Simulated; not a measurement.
**Single-point calculation of GaP (part 1 of 2)**

GaP (slab, 24 atoms in the cell), computed with DFT PBE, scalar-relativistic, plane waves, PAW, no spin polarisation.

The structure derives from an entry of the Crystallography Open Database. It belongs to a series of runs on one base structure; here: the slab at its places in the relaxed adsorbed structure. Figures and captions count atoms from 1; the log counts them from 0 in places.

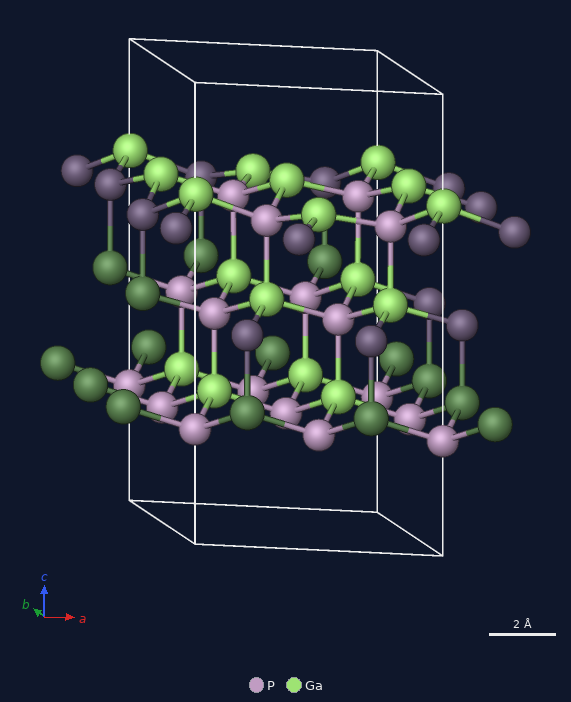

*The structure as given in the input (ball-and-stick view of the cell of the calculation, with the vacuum cut short, seen slightly off an axis; neighbours outside the cell are drawn fainter). An atom can appear more than once, as a periodic image.*

Results in brief:

```json
{"quantity": "outcome", "value": "converged"}
{"quantity": "electrons treated", "value": "216"}
{"quantity": "free energy", "value": "−54465.2390 eV"}
{"quantity": "work function, top face", "value": "3.46 eV"}
{"quantity": "work function, bottom face", "value": "6.04 eV"}
{"quantity": "Fermi energy", "value": "−0.569 eV"}
{"quantity": "gap on the k-point mesh", "value": "none (metallic)"}
{"quantity": "work function (upper face)", "value": "3.46 eV"}
{"quantity": "largest force (length of the vector)", "value": "0.684 eV/Å"}
{"quantity": "hardware", "value": "4 threads of Intel Xeon (Sapphire Rapids), 32 GiB of memory available, shared host"}
{"quantity": "wall time", "value": "11 s (CPU time 42 s)"}
{"quantity": "peak memory", "value": "3.2 GiB"}
```

The program warns: the structure was made exactly symmetric.

Input:
```yaml
crystal:
  lattice:
    - [7.7853497811, 0.0, 0.0]
    - [-3.8926748905, 6.7423106877, 0.0]
    - [0.0, 0.0, 27.1374004123]
  atoms:
    - { symbol: P, position: [0.5, 0.0, 0.2947961072] }
    - { symbol: P, position: [0.5, 0.5, 0.2947961072] }
    - { symbol: P, position: [0.0, 0.0, 0.2947961072] }
    - { symbol: P, position: [0.0, 0.5, 0.2947961072] }
    - { symbol: Ga, position: [0.1666666667, 0.8333333333, 0.3240763228] }
    - { symbol: Ga, position: [0.1666666667, 0.3333333333, 0.3240763228] }
    - { symbol: Ga, position: [0.6666666667, 0.8333333333, 0.3240763228] }
    - { symbol: Ga, position: [0.6666666667, 0.3333333333, 0.3240763228] }
    - { symbol: P, position: [0.6666666667, 0.8333333333, 0.4119169695] }
    - { symbol: P, position: [0.6666666667, 0.3333333333, 0.4119169695] }
    - { symbol: P, position: [0.1666666667, 0.8333333333, 0.4119169695] }
    - { symbol: P, position: [0.1666666667, 0.3333333333, 0.4119169695] }
    - { symbol: Ga, position: [0.33346179, 0.6669230988, 0.4402850298] }
    - { symbol: Ga, position: [0.3332936822, 0.165916001, 0.4385480408] }
    - { symbol: Ga, position: [0.834063945, 0.6681271626, 0.4428089697] }
    - { symbol: Ga, position: [0.8326216794, 0.1659136772, 0.4385521914] }
    - { symbol: P, position: [0.8380524093, 0.6760967271, 0.5368823997] }
    - { symbol: P, position: [0.8338669823, 0.1679689382, 0.5279517184] }
    - { symbol: P, position: [0.328611178, 0.6572231333, 0.5317795343] }
    - { symbol: P, position: [0.334089584, 0.1679698603, 0.5279461278] }
    - { symbol: Ga, position: [0.5021448619, 0.4963263651, 0.5596024108] }
    - { symbol: Ga, position: [0.4980024629, -0.0039748945, 0.5452670637] }
    - { symbol: Ga, position: [-0.0058153541, 0.4963255571, 0.5596059002] }
    - { symbol: Ga, position: [0.0080821043, 0.0161791276, 0.5608248782] }
basis:
  ecutwfc: 420
kpoints:
  mp_grid: { grid: [2, 2, 1] }
hamiltonian:
  xc: pbe
scf:
  occupations: { method: gaussian, width: 0.05 }
output:
  forces: true
  eigenvalues: true
  write_density: true
  volumetric_format: npy
efield:
  axis: 3
  dipole_correction: true
  ramp_width: 0.04
```

Command:
```bash
dft run input.yaml --threads 4 --pin off --max-ram 10240MiB --backend cpu --events-out ev --progress --plain --runs-dir out
```

What the program printed:
```
Warning: the atoms were moved onto the symmetric positions of the space group found under crystal.symmetry.tolerance 1.0e-5 (fractional; no operation is sought that the atoms, as they stand in a round, miss by more than twice it, and no atom is moved by as much as it), and the run uses the moved positions. Before a round's move an operation carried an atom to 1.74e-4 Å from where it should land, the largest such distance. Atom 17 (counting from 0) moved farthest, by 8.72e-5 Å; the longest move in fractions of the cell, of whichever atom, is 0.91 of the tolerance, in 1 round. To run the atoms as typed, lower crystal.symmetry.tolerance until the operations that they miss are no longer found, or set crystal.symmetry.detect: false (a key that needs symmetry detection or time reversal refuses this as the deck is read). The positions used, in the order of the run's atom list: position: [0.4999990811958333, 0.0, 0.2947961072]; position: [0.49999908119583325, 0.5, 0.2947961072]; position: [-9.188041666826057e-7, 0.0, 0.2947961072]; position: [-9.188041666826057e-7, 0.5, 0.2947961072]; position: [0.1666657478458334, 0.8333333333, 0.3240763228]; position: [0.1666657478458333, 0.3333333333, 0.3240763228]; position: [0.6666657478458334, 0.8333333333, 0.3240763228]; position: [0.6666657478458333, 0.3333333333, 0.3240763228]; position: [0.6666657478458334, 0.8333333333, 0.4119169695]; position: [0.6666657478458333, 0.3333333333, 0.4119169695]; position: [0.1666657478458334, 0.8333333333, 0.4119169695]; position: [0.1666657478458333, 0.3333333333, 0.4119169695]; position: [0.33346063059583325, 0.6669230988, 0.4402850298]; position: [0.3332919211958333, 0.1659148391, 0.4385501161]; position: [0.8340626624958334, 0.6681271626, 0.4428089697]; position: [0.8326210802958334, 0.1659148391, 0.4385501161]; position: [0.8380474447458334, 0.6760967271, 0.5368823997]; position: [0.8338727104958333, 0.16796939924999998, 0.5279489231000001]; position: [0.3286106478458334, 0.6572231333, 0.5317795343]; position: [0.3340948511458333, 0.16796939924999998, 0.5279489231000001]; position: [0.5021419677458333, 0.4963259611, 0.5596041555]; position: [0.4980116339458333, -0.0039748945, 0.5452670637]; position: [-0.005817844254166689, 0.4963259611, 0.5596041555]; position: [0.008088644995833349, 0.0161791276, 0.5608248782]; The lattice was moved too: crystal.lattice keeps the space group found at crystal.symmetry.tolerance 1.0e-5 only nearly: the operation that it misses by the most changes a squared length by the fraction 1.48e-11. The run uses the lattice that is a stretch of the typed one, with no rotation, onto the one that keeps every operation to a double's rounding (on a very oblique basis the stretch itself rounds by more); the deck's lattice vector that moved farthest moved by 2.89e-11 Å. To run the lattice as typed, set crystal.symmetry.detect: false, as for the atoms. crystal.lattice made exact, in Å and degrees: [[7.7853497811, -2.8867498332777248e-11, 0.0], [-3.892674890525, 6.742310687714434, 0.0], [0.0, 0.0, 27.1374004123]]. Pasted over the deck's crystal.lattice, beside positions in fractional coordinates, it runs the same cell (given as lengths and angles, that cell in the form's own orientation, a rigid turn of the misfit's size from the one run here, for which a checkpoint.post_process_only pass over this run's state can be refused: where this run relaxes nothing, give such a pass this deck's own crystal.lattice, as typed; behind a relaxation, as crystal.lattice, the state's own cell, identity.cell in its checkpoint.json), and a matrix so pasted ends this notice, except on a very skew basis of the lattice, where the rounding of the pasted numbers themselves can read as a misfit: the cell is then moved again, and that move is told again. The lattice as run is in this notice's lattice.as_run_ang field (Run.prep()["deck_notices"] in Python, the deck_notice line of an events file, deck_notices of dft run --dry-run=json, or deck_notices in record.json in the deck's checkpoint.write directory).
Engine: dft, x86_64-unknown-linux-gnu
Pseudopotentials: kind: paw
Pseudopotential: P, paw, valence charge 5, recommended cutoff 420 eV (normal), P.paw
Pseudopotential: Ga, paw, valence charge 13, recommended cutoff 420 eV (normal), Ga.paw
Functional definition: PBE
  parameter kappa = 0.804
  parameter beta = 0.06672455060314922
  exchange = pbe_x(kappa = kappa, mu = beta*pi^2/3)
  correlation = pbe_c(beta = beta)
Crystal: 24 atoms, lattice volume = 1424.476 Å³
Basis set: ecut = 420 eV, 27757 PW (Γ), exchange–correlation on 108×108×384 points (8 copies of the dense FFT grid, shifted against one another)
Bands: 132, of which v1, the nominal top of the filled ones, is band 108 counted from 1 (107 counted from 0)
Symmetry: 2 space group operations
Space group: Cm (ITA 8), of the structure as read, at distance tolerance 1.1e-4 Å
k-points: 3 of 4
Non-local potential: P, projectors of the file, l = 0: 2, l = 1: 2, l = 2: 2
Non-local potential: Ga, projectors of the file, l = 0: 2, l = 1: 2, l = 2: 3, l = 3: 1
PAW form: soft (Blöchl's): semilocal exchange-correlation on the pseudo side does not see the compensation charge
PAW one-centre angular grid: P, 110 points (default); XC on 64 Gauss nodes
PAW one-centre angular grid: Ga, 590 points (default); XC on 64 Gauss nodes
Initial density: superposition of atomic densities (neutral atoms: chi_scale 0, normalization atom), corrected by the library's trained network
Initial wavefunctions: pseudopotential atomic-orbital guess
Functional: x = pbe(κ = 0.804, μ = 0.2195149727645171), c = pbe(β = 0.06672455060314922)
SCF iter   1: F=—  HF=-54465.276950 eV  |F-HF|=—  |Δ(HF+E_count)|=         —  Δρ=2.17e-3  dr2=6.30e-1  ethr=1.77e-3  p=0.757 e·Å  D=9.62e-2 V/Å  ΔV_dip=-2.61 eV  dr2_dipole=2.12e-1  V_vac-E_F(+/−)=3.43/6.04 eV  ⟨swp⟩=9.0  Hψ=1992  notcnv=0  defer=22
efield: sawtooth ramp at fractional position 0.9078 (placed from the atoms, in the widest stretch of the axis that holds none; the zero of the levels goes with the place), width 0.0400; the density the first Hamiltonian is built on has a dipole p = 0.757 e·Å; the dipole correction subtracts the counter field D = 9.62e-2 V/Å, which shifts the + side's vacuum level by -2.61 eV against the − side's; the planar-averaged density in the ramp window peaks in size at 3.1e-6 e/Å³
preconditioner: auto → LDOS  [metal: Δε(μ)=0.005 eV  Ē_g=13.191 eV  σ=0.050 eV  W_gap=0.06  n_scr=214 (ndim 8)  ℏωp=14.5 eV  f_vac=0.605  D(μ)=26.53/eV (n_scr^D=134)  β→1.0]
SCF iter   2: F=—  HF=-54465.249167 eV  |F-HF|=—  |Δ(HF+E_count)|=   2.78e-2  Δρ=1.27e-3  dr2=8.31e-2  ethr=2.91e-4  p=0.771 e·Å  D=9.79e-2 V/Å  ΔV_dip=-2.66 eV  dr2_dipole=2.36e-3  V_vac-E_F(+/−)=3.39/6.05 eV  ⟨swp⟩=2.3  Hψ=473  notcnv=0  defer=52
SCF iter   3: F=—  HF=-54465.249189 eV  |F-HF|=—  |Δ(HF+E_count)|=   2.14e-5  Δρ=1.03e-3  dr2=9.11e-2  ethr=3.85e-5  p=0.766 e·Å  D=9.73e-2 V/Å  ΔV_dip=-2.64 eV  dr2_dipole=1.98e-2  V_vac-E_F(+/−)=3.41/6.04 eV  ⟨swp⟩=2.0  Hψ=687  notcnv=0  defer=52
SCF iter   4: F=—  HF=-54465.243467 eV  |F-HF|=—  |Δ(HF+E_count)|=   5.72e-3  Δρ=7.62e-4  dr2=3.39e-2  ethr=3.85e-5  p=0.763 e·Å  D=9.69e-2 V/Å  ΔV_dip=-2.63 eV  dr2_dipole=2.36e-3  V_vac-E_F(+/−)=3.41/6.04 eV  ⟨swp⟩=2.0  Hψ=537  notcnv=0  defer=52
SCF iter   5: F=—  HF=-54465.240156 eV  |F-HF|=—  |Δ(HF+E_count)|=   3.31e-3  Δρ=4.59e-4  dr2=1.10e-2  ethr=1.57e-5  p=0.756 e·Å  D=9.61e-2 V/Å  ΔV_dip=-2.61 eV  dr2_dipole=2.11e-4  V_vac-E_F(+/−)=3.43/6.04 eV  ⟨swp⟩=2.0  Hψ=667  notcnv=0  defer=52
SCF iter   6: F=—  HF=-54465.238994 eV  |F-HF|=—  |Δ(HF+E_count)|=   1.16e-3  Δρ=2.84e-4  dr2=4.19e-3  ethr=5.07e-6  p=0.752 e·Å  D=9.55e-2 V/Å  ΔV_dip=-2.59 eV  dr2_dipole=4.86e-4  V_vac-E_F(+/−)=3.44/6.04 eV  ⟨swp⟩=2.0  Hψ=668  notcnv=0  defer=52
SCF iter   7: F=—  HF=-54465.238742 eV  |F-HF|=—  |Δ(HF+E_count)|=   2.52e-4  Δρ=1.54e-4  dr2=1.50e-3  ethr=1.94e-6  p=0.750 e·Å  D=9.53e-2 V/Å  ΔV_dip=-2.58 eV  dr2_dipole=3.03e-4  V_vac-E_F(+/−)=3.46/6.04 eV  ⟨swp⟩=2.0  Hψ=620  notcnv=0  defer=52
SCF iter   8: F=—  HF=-54465.238689 eV  |F-HF|=—  |Δ(HF+E_count)|=   5.23e-5  Δρ=1.04e-4  dr2=5.36e-4  ethr=6.96e-7  p=0.749 e·Å  D=9.52e-2 V/Å  ΔV_dip=-2.58 eV  dr2_dipole=2.02e-5  V_vac-E_F(+/−)=3.46/6.04 eV  ⟨swp⟩=2.0  Hψ=656  notcnv=0  defer=52
SCF iter   9: F=—  HF=-54465.238641 eV  |F-HF|=—  |Δ(HF+E_count)|=   4.87e-5  Δρ=6.28e-5  dr2=2.12e-4  ethr=2.48e-7  p=0.749 e·Å  D=9.52e-2 V/Å  ΔV_dip=-2.58 eV  dr2_dipole=3.95e-5  V_vac-E_F(+/−)=3.46/6.04 eV  ⟨swp⟩=2.0  Hψ=669  notcnv=0  defer=52
SCF iter  10: F=—  HF=-54465.238620 eV  |F-HF|=—  |Δ(HF+E_count)|=   2.09e-5  Δρ=3.63e-5  dr2=6.76e-5  ethr=9.83e-8  p=0.749 e·Å  D=9.51e-2 V/Å  ΔV_dip=-2.58 eV  dr2_dipole=9.86e-7  V_vac-E_F(+/−)=3.46/6.04 eV  ⟨swp⟩=2.0  Hψ=643  notcnv=0  defer=52
SCF iter  11: F=—  HF=-54465.239005 eV  |F-HF|=—  |Δ(HF+E_count)|=   3.85e-4  Δρ=2.25e-5  dr2=2.93e-5  ethr=3.13e-8  p=0.748 e·Å  D=9.50e-2 V/Å  ΔV_dip=-2.58 eV  dr2_dipole=2.50e-6  V_vac-E_F(+/−)=3.46/6.04 eV  ⟨swp⟩=2.0  Hψ=456  notcnv=0  defer=52
SCF iter  12: F=—  HF=-54465.239006 eV  |F-HF|=—  |Δ(HF+E_count)|=   1.06e-6  Δρ=1.49e-5  dr2=1.10e-5  ethr=1.35e-8  p=0.748 e·Å  D=9.50e-2 V/Å  ΔV_dip=-2.58 eV  dr2_dipole=1.22e-6  V_vac-E_F(+/−)=3.46/6.04 eV  ⟨swp⟩=2.0  Hψ=669  notcnv=0  defer=52
SCF iter  13: F=—  HF=-54465.239005 eV  |F-HF|=—  |Δ(HF+E_count)|=   1.22e-6  Δρ=8.39e-6  dr2=3.73e-6  ethr=5.11e-9  p=0.748 e·Å  D=9.50e-2 V/Å  ΔV_dip=-2.58 eV  dr2_dipole=5.99e-7  V_vac-E_F(+/−)=3.46/6.04 eV  ⟨swp⟩=2.0  Hψ=653  notcnv=0  defer=52
SCF iter  14: F=—  HF=-54465.239005 eV  |F-HF|=—  |Δ(HF+E_count)|=   5.14e-7  Δρ=4.54e-6  dr2=8.60e-7  ethr=1.73e-9  p=0.748 e·Å  D=9.50e-2 V/Å  ΔV_dip=-2.58 eV  dr2_dipole=2.30e-8  V_vac-E_F(+/−)=3.46/6.04 eV  ⟨swp⟩=2.0  Hψ=674  notcnv=0  defer=52
SCF iter  15: F=—  HF=-54465.239006 eV  |F-HF|=—  |Δ(HF+E_count)|=   2.12e-7  Δρ=2.47e-6  dr2=3.12e-7  ethr=3.98e-10  p=0.748 e·Å  D=9.50e-2 V/Å  ΔV_dip=-2.58 eV  dr2_dipole=1.85e-8  V_vac-E_F(+/−)=3.46/6.04 eV  ⟨swp⟩=2.0  Hψ=669  notcnv=0  defer=52
SCF iter  16: F=—  HF=-54465.239006 eV  |F-HF|=—  |Δ(HF+E_count)|=   3.32e-8  Δρ=1.45e-6  dr2=1.21e-7  ethr=1.45e-10  p=0.748 e·Å  D=9.50e-2 V/Å  ΔV_dip=-2.58 eV  dr2_dipole=6.36e-11  V_vac-E_F(+/−)=3.46/6.04 eV  ⟨swp⟩=2.0  Hψ=671  notcnv=0  defer=52
SCF iter  17: F=-54465.239006 eV  HF=-54465.239006 eV  |F-HF|=1.02e-8  |Δ(HF+E_count)|=   5.49e-8  Δρ=6.02e-7  dr2=3.12e-8  ethr=4.63e-11  p=0.748 e·Å  D=9.50e-2 V/Å  ΔV_dip=-2.58 eV  dr2_dipole=4.99e-9  V_vac-E_F(+/−)=3.46/6.04 eV  ⟨swp⟩=17.7  Hψ=2341  notcnv=0
SCF 1 converged in 17 iterations: F = -54465.239006 eV  dr2 = 3.12e-8
  greatest PAW one-centre occupation: 0.995 electrons in one spin orbital (limit 2), on the Ga atom at site 21 (counted from 0), in its partial waves of l = 2
```

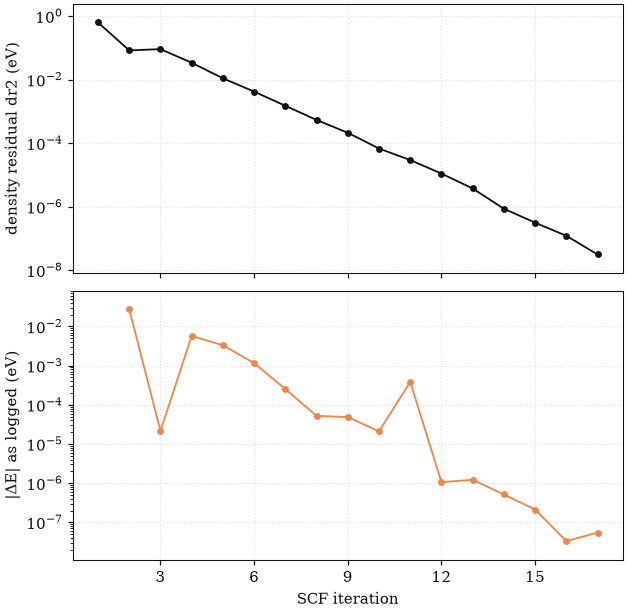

*Convergence of the self-consistent field: density residual dr2 and size of the energy change against the SCF iteration.*

The residual falls almost steadily, with no more than small rises.
